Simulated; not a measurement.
# SrCd(111) seen layer by layer

A film of SrCd (space group Pm3̄m) with (111) faces that both end in Sr, which leaves the slab with another make-up than the crystal, 11 atomic planes thick (a = 5.661 Å in the plane). The left map weighs each state by its share in the outer layers of one face and the vacuum above them, the right one by its share in a slice in the middle. Taken from a PBEsol calculation by the program (a plane-wave cutoff of 420 eV and 12 × 12 × 1 k-points). Zero is the Fermi level.

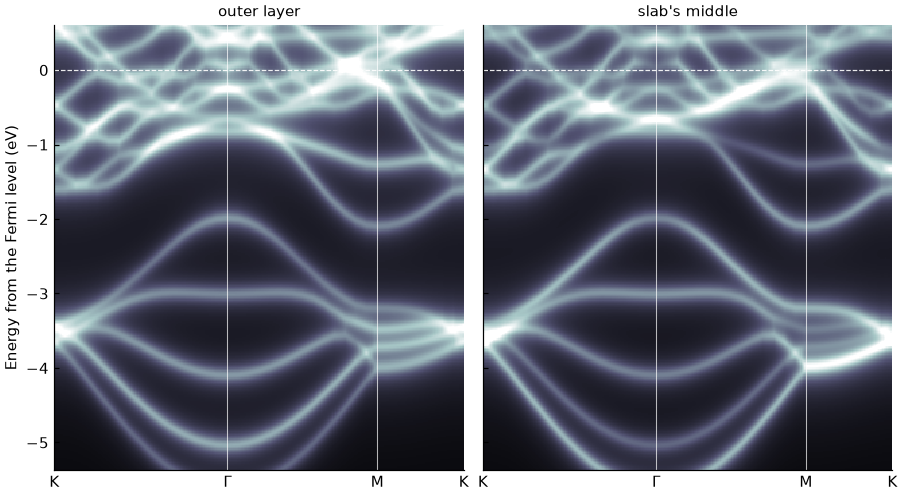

Some levels at the labelled points lean to the surface, such as the one at 0.04 eV at Γ with 81 % in the outer regions and 17 % in the middle one.

| point | energy (eV) | weight in the two outer regions (%) | weight in the middle region (%) |
| --- | --- | --- | --- |
| Γ | 0.04 | 81 | 17 |
| Γ | 0.49 | 78 | 19 |
| K | −1.07 | 77 | 23 |
| M | 0.31 | 74 | 25 |

In a film of 11 planes a surface state's tails reach the middle, and a standing wave with a node there has little weight in it, so the two are hard to tell apart. For comparison, half of all levels shown have more than 57 % of their weight in the outer regions and more than 43 % in the middle one.

For this picture levels are drawn 180 meV wide (full width at half height), and joined by number between the computed points, so a crossing can look like a narrow gap; bright means much weight. Each panel has its own colour scale. Whether SrCd takes this crystal structure at room conditions isn't tested here. Spin–orbit coupling is left out.

Measured cost: 77 s on 4 threads of Arm Neoverse V1, shared host (SCF, states at listed k-points and DOS, PBEsol, Sr6Cd5, 11 atoms, k-mesh 12×12×1, cutoff 420 eV).
